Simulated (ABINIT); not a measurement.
Two runs on SiO2 (Quartz).

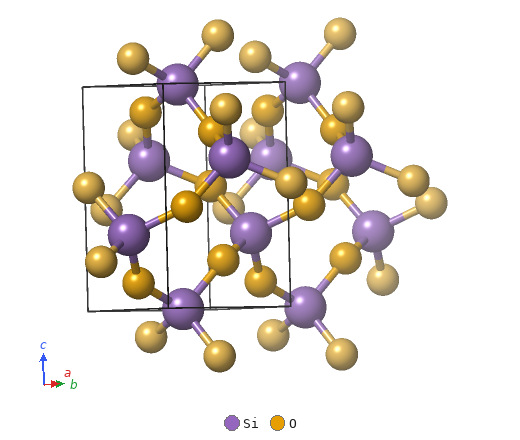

The structure (silicon purple, oxygen orange). 1×2×1 cells are drawn. Some periodic images of atoms are drawn too.

The structure is trigonal, space group P3_121 (No. 152). Conventional cell: a = 4.916 Å, b = 4.916 Å, c = 5.409 Å, α = 90.00°, β = 90.00°, γ = 120.00°. Nearest to Si lie 4 O at 1.61 Å. Nearest to O lie 2 Si at 1.61 Å. Farther neighbours and most contacts between anions are not listed.

```cif
data_structure
_symmetry_space_group_name_H-M 'P 1'
_symmetry_Int_Tables_number 1
_cell_length_a 4.9158
_cell_length_b 4.9158
_cell_length_c 5.4091
_cell_angle_alpha 90.000
_cell_angle_beta 90.000
_cell_angle_gamma 120.000
_cell_volume 113.20
loop_
_atom_site_label
_atom_site_type_symbol
_atom_site_fract_x
_atom_site_fract_y
_atom_site_fract_z
_atom_site_occupancy
Si1 Si 0.53030 0.00000 0.33333 1
Si2 Si 0.00000 0.53030 0.66667 1
Si3 Si 0.46970 0.46970 0.00000 1
O4 O 0.14620 0.41420 0.88100 1
O5 O 0.58580 0.73200 0.21433 1
O6 O 0.26800 0.85380 0.54767 1
O7 O 0.41420 0.14620 0.11900 1
O8 O 0.73200 0.58580 0.78567 1
O9 O 0.85380 0.26800 0.45233 1
```

The cell and positions come from the Crystallography Open Database and are kept as given unless a step says otherwise.

The first (ABINIT, G0W0 on PBE, norm-conserving files, 3×3×2 mesh, 201 bands, screening to 106.1 eV, Godby-Needs plasmon pole) moved the gap on the mesh from 6.04 eV to 8.55 eV.

**Question.** What gap does the second give (ABINIT, G0W0 on PBE, norm-conserving files, 3×3×2 mesh, 201 bands, screening to 106.1 eV, contour deformation)?

8.57 eV, that is +0.01 eV from the first. These two treatments agree here; that need not hold for other pole counts or grids.

The 3×3×2 mesh is coarse for this cell, which bears on the long-range parts of exchange and screening.

Wall times in the study that this comes from, which may hold more runs than are used here (ABINIT, PBE, SiO2, 9 atoms, cutoff 36 Ha), on shared hosts:

| run | k-mesh | bands | screening cutoff | frequencies | hardware | wall time |
| --- | --- | --- | --- | --- | --- | --- |
| SCF | 6×6×4 | – | – | – | 8 MPI ranks of Arm Neoverse V2 | 39 s |
| states at fixed density | 3×3×2 | 221 | – | – | 6 MPI ranks of Arm Neoverse V2 | 71 s |
| screening | 3×3×2 | 201 | 3.9 Ha | plasmon pole | 8 MPI ranks of Arm Neoverse V2 | 59 s |
| G0W0 self-energy | 3×3×2 | 201 | 3.9 Ha | plasmon pole | 8 MPI ranks of Arm Neoverse V2 | 2 min |
| screening | 3×3×2 | 201 | 3.9 Ha | – | 8 MPI ranks of Arm Neoverse V2 | 2.5 min |
| G0W0 self-energy | 3×3×2 | 201 | 3.9 Ha | contour deformation | 8 MPI ranks of Arm Neoverse V2 | 86 s |

Each time is that of one step. Some steps read the files of earlier runs, which need not all be listed here.

[Paths, hosts, dates, memory and timing lines, banners, echoed tables and standing remarks are left out of the program output.]

[Logs are printed without paths, hosts, clocks, repeated set-up lines and the standing remarks that a program may print on its own settings, such as how far it seeks lower states.]

[Runs of the session that timed out or met a known fault of the program may be left out.]

[Hosts, paths, dates, database ids (printed as entryN), source tags and the programs' standing remarks are cut or masked in the printed files.]

[G0W0 gaps are taken among the corrected bands and points alone; a level outside them can change the order at an edge.]

[Where the unnamed code stands beside ABINIT at settings called matched, ABINIT's density can come from a denser mesh and the files from another edition; pairs whose starting gaps differed by over 0.03 eV were left out, so agreement reads better than it is.]
